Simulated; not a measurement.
# C2H6F2O2Ti: single-point calculation

The run: single-point calculation of C2H6F2O2Ti (TiF2(OMe)2). Method and program: RHF, mp2/6-31G*.

The geometry comes from this level: PBE-D4/def2-SVP.

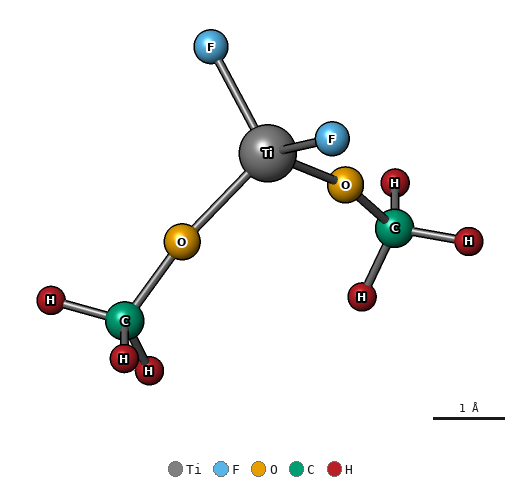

**Figure 1.** The structure (ball-and-stick view, seen at a tilt). Sticks mark near contacts.

**Input**
```yaml
crystal:
  periodic: [false, false, false]
  atoms:
    - {symbol: Ti, position_ang: [1.133081, 0.003020, 0.802543]}
    - {symbol: F, position_ang: [1.133043, 0.050905, 2.571374]}
    - {symbol: F, position_ang: [2.797627, -0.040346, 0.203744]}
    - {symbol: O, position_ang: [0.332198, 1.450142, 0.183152]}
    - {symbol: C, position_ang: [-0.484981, 2.381803, -0.453399]}
    - {symbol: H, position_ang: [-0.932566, 3.080239, 0.288646]}
    - {symbol: H, position_ang: [-1.314029, 1.882018, -1.003618]}
    - {symbol: H, position_ang: [0.103247, 2.984014, -1.181561]}
    - {symbol: O, position_ang: [0.284944, -1.448622, 0.261602]}
    - {symbol: C, position_ang: [-0.580781, -2.384684, -0.299882]}
    - {symbol: H, position_ang: [-0.024788, -3.078328, -0.969638]}
    - {symbol: H, position_ang: [-1.378115, -1.888797, -0.898373]}
    - {symbol: H, position_ang: [-1.068879, -2.991375, 0.495430]}
basis:
  gaussian: {orbitals: "6-31G*"}
hamiltonian: {xc: {name: HF}, pseudopotentials: {relativity: scalar}}
correlation: {method: mp2, electrons: outside_noble_gas}
```

Command:
```bash
dft run in.yaml --threads 4 --pin off --events-out ev --progress --plain --max-ram 4787MiB
```

**The program's output**
```
Functional definition: HF
  name "HF"
  cite "Fock, Z. Phys. 61, 126 (1930) doi:10.1007/BF01340294"
  parent pbe
  exchange = exact_x
  correlation = 0
1350 factors; integrals over basis functions are off by at most 1.3e-3 eV
mean field evaluation 1: about -34831.4067 eV, gradient 7.1e1 eV
mean field evaluation 2: about -34831.4696 eV, gradient 7.1e1 eV
mean field evaluation 4: about -34840.9090 eV, gradient 6.6e0 eV
mean field evaluation 8: about -34841.0105 eV, gradient 4.4e-1 eV
mean field -34841.01115401 eV, -1280.3835438244 hartree, gradient 4.5e-6 eV, S^2 0.000000; 0 other end points of the search recorded, 0 dependent functions left out
15 core orbitals not correlated: weight in the atoms' cores, before any rotation towards them, 0.979 or more for the frozen orbitals, at most 0.018 for the correlated occupied ones
reference -34841.01115401 eV, -1280.3835438244 hartree; 22, 22 occupied and 101, 101 virtual orbitals, 1350 factors
second order -30.15028076 eV of doubles, -0.00000000 eV of singles
Total energy: -34871.16143477 eV, -1281.4915462056 hartree
Relativity: scalar
```

**Key numbers**

| quantity | value |
| --- | --- |
| outcome | converged |
| total energy | −34871.1614 eV |
| mean-field energy | −34841.0112 eV |
| SCF solution under orbital rotations | stable |
| hardware | 4 threads of Arm Neoverse V1, 23 GiB of memory available, shared host |
| wall time | 1.6 s (CPU time 5.3 s) |
| peak memory | 0.3 GiB |
